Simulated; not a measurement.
## Electronic structure of KCeS₂ in real space

```xyz
12
Lattice="4.2358 0.0000 0.0000 -2.1179 3.6683 0.0000 0.0000 0.0000 21.9752" Properties=species:S:1:pos:R:3 pbc="T T T"
Ce    0.0000    0.0000    0.0000
Ce    2.1179    1.2228    7.3250
Ce    0.0000    2.4456   14.6502
K     0.0000    2.4456    3.6626
K     0.0000    0.0000   10.9876
K     2.1179    1.2228   18.3126
S     2.1179    1.2228    1.5262
S     0.0000    2.4456    8.8512
S     0.0000    0.0000   16.1764
S     0.0000    0.0000    5.7988
S     2.1179    1.2228   13.1240
S     0.0000    2.4456   20.4491
```

Space group R-3m; a structure from a database of computed crystals, not necessarily the ambient phase; computed pressure about −4 GPa in this cell; the SCF solution may not be the lowest one; no Hubbard U on the f states and no spin–orbit coupling; spin-polarised.

These are results of an electronic-structure code, Kohn-Sham DFT of a periodic cell, LDA, built-in PAW, not measurements.

In a PAW calculation such maps are meaningful between the atoms, not at the nuclei.

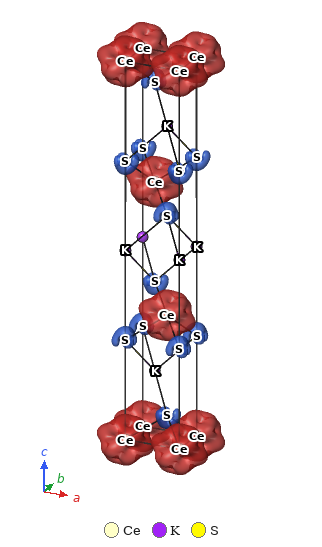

Figure 1. Isosurfaces of the spin density at +0.005 (red) and −0.005 e/Å³ (blue), seen slightly off an axis. Sticks mark near contacts.

> Which atoms carry the moments, and with what signs?

The spin density sits on Ce: +0.9 μB (×3) in one cell of 12 atoms: parallel moments, as they must be, since the calculation's own cell holds one magnetic site. The cell of the calculation (4 atoms) carries 1.0 μB of net spin moment.

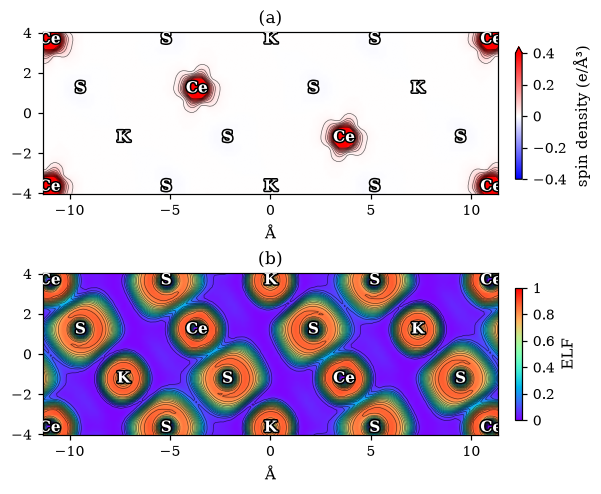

Figure 2. (a) spin density; (b) electron localisation function on the (110) plane of the conventional cell.

> Read the bonding off the picture.

Atoms in the plane: Ce, K and S.
Ce–S (2.88 Å): the ELF peaks at about 0.85 in the valence shell of S, 0.8 Å from its nucleus, and drops to about 0.20 between the two atoms; no shared electron pair shows on this line.
K–S (3.25 Å): the ELF peaks at about 0.85 in the valence shell of S, 0.9 Å from its nucleus, and drops to about 0.05 between the two atoms; no localised pair shows between them.
The features right at Ce and K lie inside the PAW spheres, where the map follows smoothed inner orbitals and isn't to be read closely.

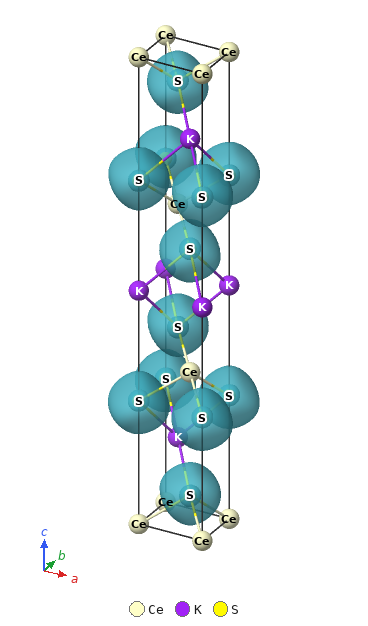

Figure 3. Isosurface of the electron localisation function at 0.65 (cyan), seen slightly off an axis. Only the valence region is drawn (cores and ρ < 0.01 e/Å³ removed). Sticks mark near contacts.

> Describe the localisation domains.

The surface consists of six regions wrapped around S (the valence shell of each), counted in one cell of 12 atoms. Regions shared between cells count once.

Cost: the LDA single point behind this (4 atoms in its input) took 12 s (wall time) on 2 threads of AMD EPYC 7R43 (Zen 3), with a peak memory of 0.59 GiB. Launch command: `dft run input.yaml --threads 2 --pin off --max-ram 5632MiB --backend cpu --events-out ev --progress --plain --runs-dir out`. The host was shared, so the time is rough. The program was a development build.
